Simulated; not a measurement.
# Bands of ThIn₃ along high-symmetry lines

ThIn₃ (space group Pm3̄m, No. 221), a = 4.960 Å. The bands below were calculated with the PBEsol+U functional (a plane-wave cutoff of 420 eV and 8 × 8 × 8 k-points). Zero is the Fermi level.

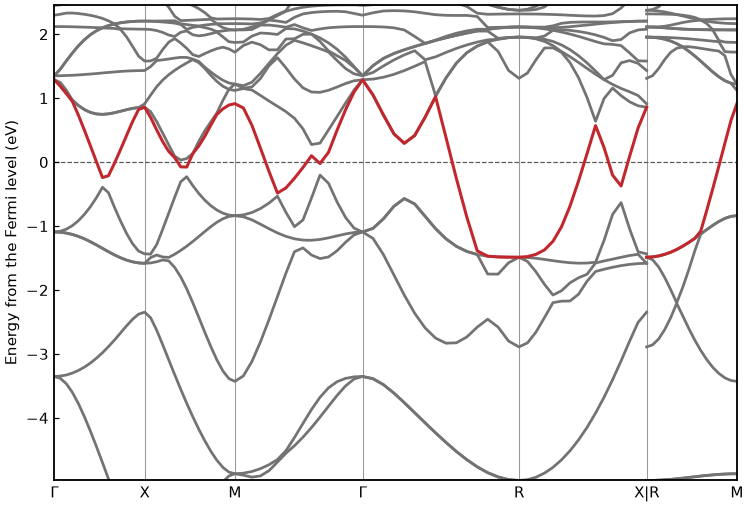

One band crosses the Fermi level on these lines, so there is no gap. It runs from −1.49 eV at R to 1.29 eV at Γ. Spin–orbit coupling is left out; with Th and In in the crystal it would split and shift some of these bands, gaps included.

Measured cost: 20 s on 2 threads of Arm Neoverse V2, shared host (SCF, bands and DOS, PBEsol+U, ThIn3, 4 atoms, k-mesh 8×8×8, cutoff 420 eV, dense mesh 12×12×12).
